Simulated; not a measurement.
# V_S (site 1) in SrAl2S4 (Cccm), charge +2

How does the lattice of SrAl2S4 (Cccm) respond to V_S (site 1) at charge +2, and which states lie at the filling edge? The model is a cell of 56 host atoms with 1 S taken out.

Main program and level: unnamed code; plane-wave PAW DFT, PBEsol; relaxation and single points of a defect supercell at fixed charge in a uniform background.

### 1. The structure

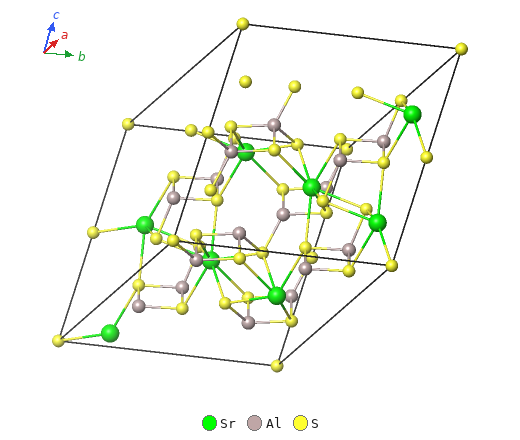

Start, viewed from a free direction; strontium green, aluminium light grey, sulfur yellow. Bonds to atoms that aren't drawn are left out. Some periodic images of atoms are drawn too.

The cell holds 55 atoms: 8 Sr, 16 Al and 31 S. Its edges and angles: a = 14.695 Å, b = 11.978 Å, c = 11.937 Å, α = 75.8°, β = 52.2°, γ = 52.0°. It derives from SrAl2S4 (space group Cccm). Nearest the centre at fractional (0.324, 0.676, 0.591): Al13 at 2.25 Å, Al10 at 2.29 Å, Sr6 at 3.07 Å, Sr2 at 3.07 Å, S29 at 3.27 Å, S28 at 3.42 Å, S30 at 3.63 Å, Al12 at 3.71 Å. The cell carries charge +2.

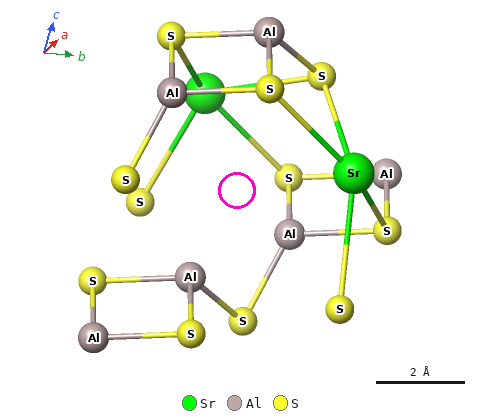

The atoms within 5 Å of the centre. A ring marks the centre wherever it is empty.

Known beforehand: the electronic dielectric constant, (5.15, 4.65, 4.64), and the static one, (9.32, 8.46, 7.92), from a response run on this crystal (DFPT, PBEsol) at that run's own cell.

The cell's shortest repeat is 11.8 Å.

### 2. Relaxing the atoms, PBEsol

Each atom starts 0.05 Å or so off its site in a random direction: a symmetric start keeps its symmetry, and would miss off-centre moves and Jahn–Teller distortions. Forces are taken at one point at (¼, ¼, ¼). The cell holds 2 electrons fewer than the neutral one, with a uniform background that keeps it neutral on the whole.

Contents of qp2.relax/input.yaml:

```yaml
crystal:
  lattice:
    - [0.0, 10.36681709, 10.41477452]
    - [5.91708563, 0.0, 10.41477452]
    - [5.91708563, 10.36681709, 0.0]
  atoms:
    - { symbol: Sr, position: [0.375, 0.875, 0.125] }
    - { symbol: Sr, position: [0.375, 0.875, 0.625] }
    - { symbol: Sr, position: [0.875, 0.375, 0.125] }
    - { symbol: Sr, position: [0.875, 0.375, 0.625] }
    - { symbol: Sr, position: [0.125, 0.625, 0.375] }
    - { symbol: Sr, position: [0.125, 0.625, 0.875] }
    - { symbol: Sr, position: [0.625, 0.125, 0.375] }
    - { symbol: Sr, position: [0.625, 0.125, 0.875] }
    - { symbol: Al, position: [0.11860939, 0.88139061, 0.11981368] }
    - { symbol: Al, position: [0.11860939, 0.88139061, 0.61981368] }
    - { symbol: Al, position: [0.61860939, 0.38139061, 0.11981368] }
    - { symbol: Al, position: [0.61860939, 0.38139061, 0.61981368] }
    - { symbol: Al, position: [0.38139061, 0.61860939, 0.38018632] }
    - { symbol: Al, position: [0.38139061, 0.61860939, 0.88018632] }
    - { symbol: Al, position: [0.88139061, 0.11860939, 0.38018632] }
    - { symbol: Al, position: [0.88139061, 0.11860939, 0.88018632] }
    - { symbol: Al, position: [0.36981368, 0.13018632, 0.36860939] }
    - { symbol: Al, position: [0.36981368, 0.13018632, 0.86860939] }
    - { symbol: Al, position: [0.86981368, 0.63018632, 0.36860939] }
    - { symbol: Al, position: [0.86981368, 0.63018632, 0.86860939] }
    - { symbol: Al, position: [0.13018632, 0.36981368, 0.13139061] }
    - { symbol: Al, position: [0.13018632, 0.36981368, 0.63139061] }
    - { symbol: Al, position: [0.63018632, 0.86981368, 0.13139061] }
    - { symbol: Al, position: [0.63018632, 0.86981368, 0.63139061] }
    - { symbol: S, position: [0.32363615, 0.67636385, 0.09106717] }
    - { symbol: S, position: [0.32363615, 0.67636385, 0.59106717] }
    - { symbol: S, position: [0.82363615, 0.17636385, 0.09106717] }
    - { symbol: S, position: [0.82363615, 0.17636385, 0.59106717] }
    - { symbol: S, position: [0.17636385, 0.82363615, 0.40893283] }
    - { symbol: S, position: [0.17636385, 0.82363615, 0.90893283] }
    - { symbol: S, position: [0.67636385, 0.32363615, 0.40893283] }
    - { symbol: S, position: [0.67636385, 0.32363615, 0.90893283] }
    - { symbol: S, position: [0.34106717, 0.15893283, 0.07363615] }
    - { symbol: S, position: [0.34106717, 0.15893283, 0.57363615] }
    - { symbol: S, position: [0.84106717, 0.65893283, 0.07363615] }
    - { symbol: S, position: [0.84106717, 0.65893283, 0.57363615] }
    - { symbol: S, position: [0.15893283, 0.34106717, 0.42636385] }
    - { symbol: S, position: [0.15893283, 0.34106717, 0.92636385] }
    - { symbol: S, position: [0.65893283, 0.84106717, 0.42636385] }
    - { symbol: S, position: [0.65893283, 0.84106717, 0.92636385] }
    - { symbol: S, position: [0.41743096, 0.91743096, 0.33256904] }
    - { symbol: S, position: [0.41743096, 0.91743096, 0.83256904] }
    - { symbol: S, position: [0.91743096, 0.41743096, 0.33256904] }
    - { symbol: S, position: [0.91743096, 0.41743096, 0.83256904] }
    - { symbol: S, position: [0.08256904, 0.08256904, 0.16743096] }
    - { symbol: S, position: [0.08256904, 0.08256904, 0.66743096] }
    - { symbol: S, position: [0.58256904, 0.58256904, 0.16743096] }
    - { symbol: S, position: [0.58256904, 0.58256904, 0.66743096] }
    - { symbol: S, position: [0.08256904, 0.58256904, 0.16743096] }
    - { symbol: S, position: [0.08256904, 0.58256904, 0.66743096] }
    - { symbol: S, position: [0.58256904, 0.08256904, 0.16743096] }
    - { symbol: S, position: [0.58256904, 0.08256904, 0.66743096] }
    - { symbol: S, position: [0.41743096, 0.41743096, 0.33256904] }
    - { symbol: S, position: [0.41743096, 0.41743096, 0.83256904] }
    - { symbol: S, position: [0.91743096, 0.91743096, 0.33256904] }
    - { symbol: S, position: [0.91743096, 0.91743096, 0.83256904] }
  supercell: [1, 1, 1]
  defects: [{ vacancy: 25 }]
total_charge: 2
basis:
  ecutwfc: 420
  xc_grid: 2
hamiltonian:
  xc: pbesol
kpoints:
  mp_grid: { grid: [1, 1, 1], shift: [0.25, 0.25, 0.25] }
scf:
  occupations: { method: fixed }
  max_iter: 100
output:
  forces: true
  charged_corrections: { epsilon: [5.15, 4.65, 4.64], static_epsilon: [9.32, 8.46, 7.92] }
relax:
  f_tol: 0.02
  max_steps: 80
  random_displacement: { amplitude: 0.05, seed: 2543 }
checkpoint:
  write: "../qp2.relax.run"
  compress: false
  write_wavefunctions: true
  write_every: 100000
```

Started as:

```sh
> dft run input.yaml --threads 4 --pin off --max-ram 7536MiB --backend cpu --events-out ev --progress --plain --runs-dir out
```

Numbers of over 12 decimals in the logs are rounded to 6 here.

The program printed:

```text
[... repeated set-up lines and file paths are left out, and long positions are rounded to six places ...]
Engine: dft, aarch64-unknown-linux-gnu
Pseudopotentials: kind: paw
Pseudopotential: Sr, paw, valence charge 10, recommended cutoff 420 eV (normal), Sr.paw
Pseudopotential: Al, paw, valence charge 3, recommended cutoff 420 eV (normal), Al.paw
Pseudopotential: S, paw, valence charge 6, recommended cutoff 420 eV (normal), S.paw
Functional definition: PBEsol
  exchange = pbesol_x
  correlation = pbesol_c
Crystal: 55 atoms, lattice volume = 1277.713 Å³
Basis set: ecut = 420 eV, 24919 PW (Γ), exchange–correlation on 200×162×160 points (8 copies of the dense FFT grid, shifted against one another)
Bands: 211, of which v1, the nominal top of the filled ones, is band 156 counted from 1 (155 counted from 0)
Symmetry: 1 space group operations
k-points: 1
Non-local potential: Sr, projectors of the file, l = 0: 3, l = 1: 2, l = 2: 2
Non-local potential: Al, projectors of the file, l = 0: 2, l = 1: 2, l = 2: 1
Non-local potential: S, projectors of the file, l = 0: 2, l = 1: 2, l = 2: 2
PAW form: soft (Blöchl's): semilocal exchange-correlation on the pseudo side does not see the compensation charge
PAW frozen core: Sr, regenerated for the run's functional, and the local potential with it (the file was generated under x = pbe(κ = 0.804, μ = 0.219515), c = pbe(β = 0.066725))
PAW frozen core: Al, regenerated for the run's functional, and the local potential with it (the file was generated under x = pbe(κ = 0.804, μ = 0.219515), c = pbe(β = 0.066725))
PAW frozen core: S, regenerated for the run's functional, and the local potential with it (the file was generated under x = pbe(κ = 0.804, μ = 0.219515), c = pbe(β = 0.066725))
PAW one-centre angular grid: Sr, 110 points (default); XC on 64 Gauss nodes
PAW one-centre angular grid: Al, 110 points (default); XC on 64 Gauss nodes
PAW one-centre angular grid: S, 110 points (default); XC on 64 Gauss nodes
Initial density: superposition of atomic densities (neutral atoms scaled as one to the charged cell's electrons: chi_scale 0, normalization atom), corrected by the library's trained network
Initial wavefunctions: pseudopotential atomic-orbital guess
Functional: x = pbesol(κ = 0.804, μ = 0.123457), c = pbesol(β = 0.046)
SCF iter   1: F=—  HF=-63852.155563 eV  |F-HF|=—  |Δ(HF+E_count)|=         —  Δρ=8.28e-3  dr2=5.68e0  ethr=1.77e-3  ⟨swp⟩=6.0  Hψ=760  notcnv=0  defer=53
preconditioner: auto → Resta (q_TF=auto, 2.157 Å⁻¹)  ε∞=3.4  [insulator: Δε(μ)=1.555 eV  Ē_g=11.525 eV  n_scr=192 (ndim 8)  ℏωp=17.9 eV  f_vac=0.036  ε∞_Penn≈3.4]
SCF iter   2: F=—  HF=-63850.760163 eV  |F-HF|=—  |Δ(HF+E_count)|=    1.40e0  Δρ=4.56e-3  dr2=1.11e0  ethr=1.77e-3  ⟨swp⟩=3.0  Hψ=226  notcnv=0  defer=53
SCF iter   3: F=—  HF=-63850.589916 eV  |F-HF|=—  |Δ(HF+E_count)|=   1.70e-1  Δρ=7.87e-3  dr2=4.70e0  ethr=3.55e-4  ⟨swp⟩=4.0  Hψ=583  notcnv=0  defer=53  recentre
SCF iter   4: F=—  HF=-63850.617750 eV  |F-HF|=—  |Δ(HF+E_count)|=   2.78e-2  Δρ=3.19e-3  dr2=7.49e-1  ethr=3.55e-4  ⟨swp⟩=4.0  Hψ=368  notcnv=0  defer=53
SCF iter   5: F=—  HF=-63850.521265 eV  |F-HF|=—  |Δ(HF+E_count)|=   9.65e-2  Δρ=2.12e-3  dr2=3.43e-1  ethr=2.40e-4  ⟨swp⟩=3.0  Hψ=164  notcnv=0  defer=53
SCF iter   6: F=—  HF=-63850.479167 eV  |F-HF|=—  |Δ(HF+E_count)|=   4.21e-2  Δρ=1.28e-3  dr2=1.27e-1  ethr=1.10e-4  ⟨swp⟩=3.0  Hψ=163  notcnv=0  defer=53
SCF iter   7: F=—  HF=-63850.465040 eV  |F-HF|=—  |Δ(HF+E_count)|=   1.41e-2  Δρ=5.42e-4  dr2=2.39e-2  ethr=4.06e-5  ⟨swp⟩=3.0  Hψ=222  notcnv=0  defer=53
SCF iter   8: F=—  HF=-63850.463033 eV  |F-HF|=—  |Δ(HF+E_count)|=   2.01e-3  Δρ=1.63e-4  dr2=1.53e-3  ethr=7.64e-6  ⟨swp⟩=3.0  Hψ=166  notcnv=0  defer=53
SCF iter   9: F=—  HF=-63850.464070 eV  |F-HF|=—  |Δ(HF+E_count)|=   1.04e-3  Δρ=4.04e-5  dr2=9.10e-5  ethr=4.89e-7  ⟨swp⟩=2.0  Hψ=170  notcnv=0  defer=53
SCF iter  10: F=-63850.464066 eV  HF=-63850.464067 eV  |F-HF|=1.10e-6  |Δ(HF+E_count)|=   2.85e-6  Δρ=1.32e-5  dr2=3.19e-6  ethr=3.21e-9  ⟨swp⟩=3.0  Hψ=773  notcnv=0
SCF 1 converged in 10 iterations: F = -63850.464066 eV  dr2 = 3.19e-6
  greatest PAW one-centre occupation: 0.986 electrons in one spin orbital (limit 2), on the Sr atom at site 5 (counted from 0), in its partial waves of l = 0
relax step   1: F+E_penalty+E_count = -63850.46406561 eV  Δ(F+E_penalty+E_count) = +0.000e0 eV  max|allowed force component| = 1.503e0 eV/Å  Δτ_max = 0.0000 Å  (10 SCF iters, dr2 threshold 1.00e-5 eV, accepted)
[... the SCF cycles and remarks between the steps are left out from here to the last step ...]
relax step   2: F+E_penalty+E_count = -63851.93651335 eV  Δ(F+E_penalty+E_count) = -1.472e0 eV  max|allowed force component| = 1.170e0 eV/Å  Δτ_max = 0.1948 Å  (6 SCF iters, dr2 threshold 1.00e-4 eV, accepted)
relax step   3: F+E_penalty+E_count = -63852.51452090 eV  Δ(F+E_penalty+E_count) = -5.780e-1 eV  max|allowed force component| = 7.341e-1 eV/Å  Δτ_max = 0.1949 Å  (5 SCF iters, dr2 threshold 8.56e-5 eV, accepted)
relax step   4: F+E_penalty+E_count = -63852.73181000 eV  Δ(F+E_penalty+E_count) = -2.173e-1 eV  max|allowed force component| = 5.819e-1 eV/Å  Δτ_max = 0.1949 Å  (6 SCF iters, dr2 threshold 1.00e-4 eV, accepted)
relax step   5: F+E_penalty+E_count = -63852.89172111 eV  Δ(F+E_penalty+E_count) = -1.599e-1 eV  max|allowed force component| = 5.397e-1 eV/Å  Δτ_max = 0.2000 Å  (5 SCF iters, dr2 threshold 1.00e-4 eV, accepted)
relax step   6: F+E_penalty+E_count = -63853.05116671 eV  Δ(F+E_penalty+E_count) = -1.594e-1 eV  max|allowed force component| = 4.336e-1 eV/Å  Δτ_max = 0.1924 Å  (5 SCF iters, dr2 threshold 1.00e-4 eV, accepted)
relax step   7: F+E_penalty+E_count = -63853.13189384 eV  Δ(F+E_penalty+E_count) = -8.073e-2 eV  max|allowed force component| = 3.171e-1 eV/Å  Δτ_max = 0.1976 Å  (5 SCF iters, dr2 threshold 1.00e-4 eV, accepted)
relax step   8: F+E_penalty+E_count = -63853.13857158 eV  Δ(F+E_penalty+E_count) = -6.678e-3 eV  max|allowed force component| = 2.531e-1 eV/Å  Δτ_max = 0.0225 Å  (3 SCF iters, dr2 threshold 5.38e-5 eV, accepted)
relax step   9: F+E_penalty+E_count = -63853.14300455 eV  Δ(F+E_penalty+E_count) = -4.433e-3 eV  max|allowed force component| = 1.056e-1 eV/Å  Δτ_max = 0.0518 Å  (4 SCF iters, dr2 threshold 3.43e-5 eV, accepted)
relax step  10: F+E_penalty+E_count = -63853.14836959 eV  Δ(F+E_penalty+E_count) = -5.365e-3 eV  max|allowed force component| = 2.616e-2 eV/Å  Δτ_max = 0.0199 Å  (5 SCF iters, dr2 threshold 1.94e-6 eV, accepted)
SCF iter   1: F=—  HF=-63853.148316 eV  |F-HF|=—  |Δ(HF+E_count)|=         —  Δρ=2.49e-4  dr2=9.46e-4  ethr=2.67e-6  ⟨swp⟩=5.0  Hψ=396  notcnv=0  defer=53
SCF iter   2: F=—  HF=-63853.148137 eV  |F-HF|=—  |Δ(HF+E_count)|=   1.79e-4  Δρ=1.30e-4  dr2=2.06e-4  ethr=3.03e-7  ⟨swp⟩=3.0  Hψ=360  notcnv=0  defer=53
SCF iter   3: F=—  HF=-63853.148114 eV  |F-HF|=—  |Δ(HF+E_count)|=   2.25e-5  Δρ=2.65e-5  dr2=9.23e-6  ethr=6.60e-8  ⟨swp⟩=3.0  Hψ=392  notcnv=0  defer=51
SCF iter   4: F=—  HF=-63853.149116 eV  |F-HF|=—  |Δ(HF+E_count)|=   1.00e-3  Δρ=5.97e-6  dr2=7.15e-7  ethr=2.96e-9  ⟨swp⟩=2.0  Hψ=243  notcnv=0  defer=50
SCF iter   5: F=-63853.149116 eV  HF=-63853.149116 eV  |F-HF|=1.36e-8  |Δ(HF+E_count)|=   1.39e-7  Δρ=1.89e-6  dr2=7.40e-8  ethr=3.21e-11  ⟨swp⟩=5.0  Hψ=713  notcnv=0
SCF 11 converged in 5 iterations: F = -63853.149116 eV  dr2 = 7.40e-8
relax step  11: F+E_penalty+E_count = -63853.14911585 eV  Δ(F+E_penalty+E_count) = -7.463e-4 eV  max|allowed force component| = 8.874e-3 eV/Å  Δτ_max = 0.0071 Å  (5 SCF iters, accepted)
NSCF: frozen V_eff on 1 k-points
the band table was solved once a step of the walk had ended and its energy, with any forces and stress, was formed, with the checks that follow a solve (1177 applications of the Hamiltonian). They found nothing against the state; [...]
SCF converged after 5 iterations
Free energy (F): -63853.149116 eV
Harris-Foulkes:  -63853.149116 eV  (|F-HF|=1.36e-8)
Internal energy: -63853.149116 eV  (E = F + TS)
E sigma→0 (E₀):  -63853.149116 eV
Fermi energy:    4.299421 eV
--- Per-component energies (eV) ---
  E_band       = -1030.294416
  E_kinetic    = 5652.421349
  E_local      = -10658.388203  (includes V_loc(G=0)·N_el)
  E_nonlocal   = 2670.891098
  E_hartree    = 3161.235966
  E_xc         = -4986.590790
  E_vxc        = -4471.255088  (∫ρ·V_xc dr)
  E_paw        = -46542.304158  (= ΣΔE_a)
  E_vpaw       = -546.434698  (= ΣTr[D̂ρ^β])
  E_aug_tail   = -0.000002  (compensation charges beyond the density's cutoff)
  E_ewald      = -13153.715808
  E_core_change = 3.301432  (= ΣΔE_core)
  E_smearing   = -0.000000  (= −TS)
  E_closure    = 0.000000  (closes the sum)
  E_deformation_potential = 24.214091  (in the stress; not in F)
  Σ components = -63853.149116   (vs F -63853.149116, Δ=0.00e0)
--- Forces (eV/Å), atoms counted from 1 ---
  atom   1  Sr     0.00027412     0.00306939     0.00066520
  atom   2  Sr     0.00074456    -0.00234882     0.00081849
  [... 3 atoms left out ...]
  atom   6  Sr     0.00046868    -0.00007863    -0.00160932
  [... 3 atoms left out ...]
  atom  10  Al     0.00475122    -0.00363467     0.00006856
  [... 1 atom left out ...]
  atom  12  Al    -0.00633483     0.00036485     0.00047378
  atom  13  Al    -0.00778489     0.00135601    -0.00133841
  [... 14 atoms left out ...]
  atom  28  S     -0.00409500     0.00099773    -0.00053817
  atom  29  S      0.00106824    -0.00311641    -0.00064593
  atom  30  S      0.00005887     0.00327916    -0.00093579
  [... 14 atoms left out ...]
  atom  45  S      0.00332876     0.00433528     0.00153443
  [... 9 atoms left out ...]
  atom  55  S      0.00455694     0.00288085     0.00081166
  max |Σ_I F_I| component: 1.00e-4 eV/Å
--- Charged-cell corrections in eV (Makov–Payne, q = +2.000 e, ε = [9.320, 8.460, 7.920]) ---
  F (periodic)     = -63853.149116  (uncorrected; the corrections below are reported, never added to it)
  E_corr1          = +0.892876  (monopole, q²α_M/2ε̄L, of the cell on which ε is isotropic)
  F Makov-Payne    = -63852.256240  (F + E_corr1; no measured alignment; for a localised charge, not one spread in a band: unchecked)
  no potential alignment in this run, which stands beside a crystal: run the host's input off dft write-host-input, and read the two finished runs by dft place-levels (neither reads a slab, a wire or a sheet, whose cell leaves a vacuum)
--- Band table (eV) ---
  k-point 0: bands = ["-29.3402", "-29.3390", "-29.0922", "-29.0914", [... 203 left out ...] "10.4559", "10.4918", "10.5163", "10.5698"]
--- Relaxed structure (11 steps of the walk, 11 accepted, 0 SCFs on fresh bases) ---
  F+E_penalty+E_count = -63853.14911585 eV   max|allowed force component| = 8.874e-3 eV/Å
  atoms:
    - { symbol: Sr, position: [0.379605, 0.879150, 0.116061] }
    - { symbol: Sr, position: [0.373176, 0.887108, 0.631246] }
    [... 3 atoms left out ...]
    - { symbol: Sr, position: [0.112532, 0.626788, 0.891834] }
    [... 3 atoms left out ...]
    - { symbol: Al, position: [0.022626, 0.976812, 0.616466] }
    [... 1 atom left out ...]
    - { symbol: Al, position: [0.622498, 0.377024, 0.622417] }
    - { symbol: Al, position: [0.382573, 0.618080, 0.340856] }
    [... 14 atoms left out ...]
    - { symbol: S, position: [0.174688, 0.825326, 0.406288] }
    - { symbol: S, position: [0.186828, 0.813056, 0.898078] }
    - { symbol: S, position: [0.682927, 0.317020, 0.412423] }
    [... 14 atoms left out ...]
    - { symbol: S, position: [0.077995, 0.085819, 0.665388] }
    [... 9 atoms left out ...]
    - { symbol: S, position: [0.913166, 0.922285, 0.830403] }
```

Wall time 1.8 min (4 threads of Arm Neoverse V1, shared host); peak memory 1.8 GiB; 6.8 min of CPU time.

The steps of the relaxation:

| step | energy less that of the first step (eV) | largest force component (eV/Å) |
| --- | --- | --- |
| 1 | 0.0000 | 1.5026 |
| 2 | -1.4724 | 1.1702 |
| 3 | -2.0505 | 0.7341 |
| 4 | -2.2677 | 0.5819 |
| 5 | -2.4277 | 0.5397 |
| 6 | -2.5871 | 0.4336 |
| 7 | -2.6678 | 0.3171 |
| 8 | -2.6745 | 0.2531 |
| 9 | -2.6789 | 0.1056 |
| 10 | -2.6843 | 0.0262 |
| 11 | -2.6851 | 0.0089 |

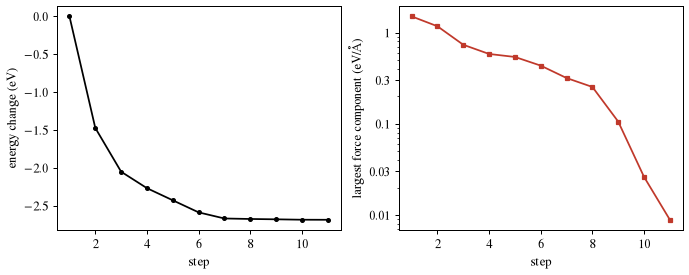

Energy and largest force along the relaxation.

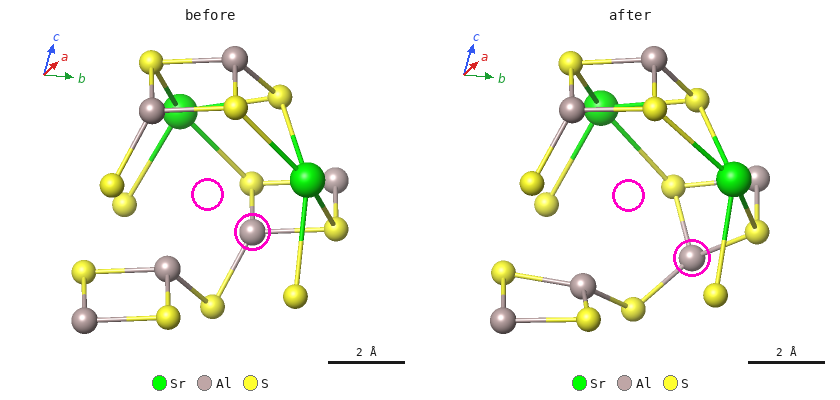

Before and after: the atoms that start within 5 Å of the centre. Al10, which moves most, is ringed if it is among them. A ring with no atom in it marks the empty centre.

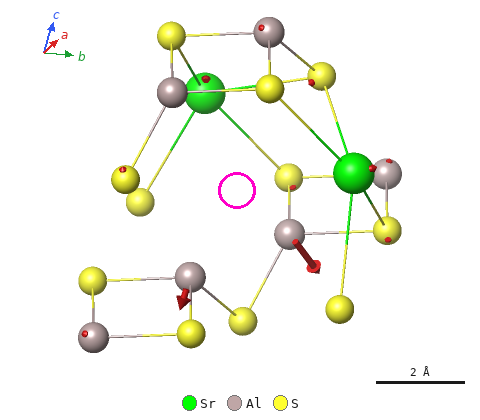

Displacements in the relaxation from the typed sites near the centre, exaggerated, the mean shift taken out; the longest in the cell stands for 1.17 Å. A ring marks the centre wherever it is empty.

The atoms that moved most (Å, from the sites as typed, ahead of the random displacement, the mean shift of all atoms taken out):

```
atom      dx      dy      dz  length
Al10   0.546  -1.034  -0.004   1.169
Al13  -0.235  -0.400   0.009   0.464
 S27  -0.153   0.099  -0.002   0.182
 Sr6   0.111   0.041  -0.109   0.161
 Sr2   0.109   0.041   0.109   0.160
 Sr8   0.097   0.050  -0.078   0.134
 Sr4   0.096   0.050   0.076   0.133
 S29  -0.126  -0.009   0.001   0.126
```

The largest force component ends at 0.0089 eV/Å, within the tolerance of 0.02 eV/Å. The energy fell by 2.69 eV, counted from the randomly displaced start.

The atoms nearest to the centre after the run:

```
atom  distance (Å)
Al13         2.695
 S29         3.163
 Sr2         3.228
 Sr6         3.232
Al10         3.447
 S28         3.466
 S30         3.693
Al12         3.773
 S45         3.776
 S55         3.785
 S40         3.824
 S49         3.826
```

(Part 1 of 2 ends here.)

[Logs are printed without paths, hosts, clocks, repeated set-up lines and the standing remarks that a program may print on its own settings, such as how far it seeks lower states.]

[Hosts, paths, dates, database ids (printed as entryN), source tags and the programs' standing remarks are cut or masked in the printed files.]

[A defect's name tells the site on which it was built; relaxed atoms can leave that site.]

[For some hosts the program warned that the k-mesh of the response run may be too coarse for force constants and the static dielectric constant; such warnings are not shown here.]
